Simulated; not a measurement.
# SiGe: n-type power factor against doping

SiGe, hexagonal, space group P6₃mc (No. 186), a = 3.900 Å and c = 6.444 Å, at 300 K. Bands from the unnamed code (PBEsol, 18 × 18 × 10 k-points) were interpolated to a fine mesh. The Boltzmann equation is solved for rigid bands with a constant relaxation time τ.

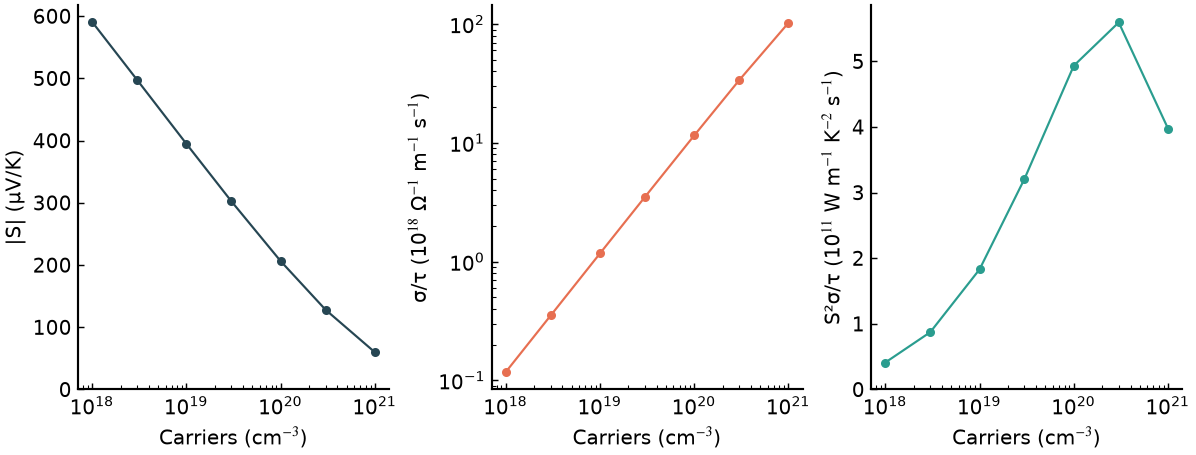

|S| falls with doping while the conductivity rises, so their combination S²σ has a best doping. Of the dopings shown, 3 × 10²⁰ cm⁻³ gives the largest S²σ/τ, 5.59 × 10¹¹ W m⁻¹ K⁻² s⁻¹, with |S| = 128 µV/K. To turn this into a power factor one needs τ, which these bands don't give: with τ = 10 fs it would be 56 µW cm⁻¹ K⁻². Whether the crystal can be doped that far is another question. The runs have no spin–orbit coupling. The structure is taken as given: this run doesn't tell whether it is the form that the compound takes at room conditions.

Values given without a source come from calculations.

Wall times in the study that this comes from, which may hold more runs than are used here (unnamed code, PBEsol, SiGe, 4 atoms, cutoff 420 eV), all on 2 threads of Intel Xeon at 2.60GHz (Ice Lake), shared host:

| run | k-mesh | dense mesh | runs | wall time |
| --- | --- | --- | --- | --- |
| SCF | 6×6×4 | – | 1 | 1.5 s |
| cell relaxation | 12×12×6 | – | 2 | 15 to 20 s each |
| SCF, dense-mesh levels and bands, from a saved state | 12×12×6 | 18×18×10 | 1 | 17 s |
| SCF and states at listed k-points, from a saved state | 12×12×6 | – | 3 | 5.9 to 16 s each |
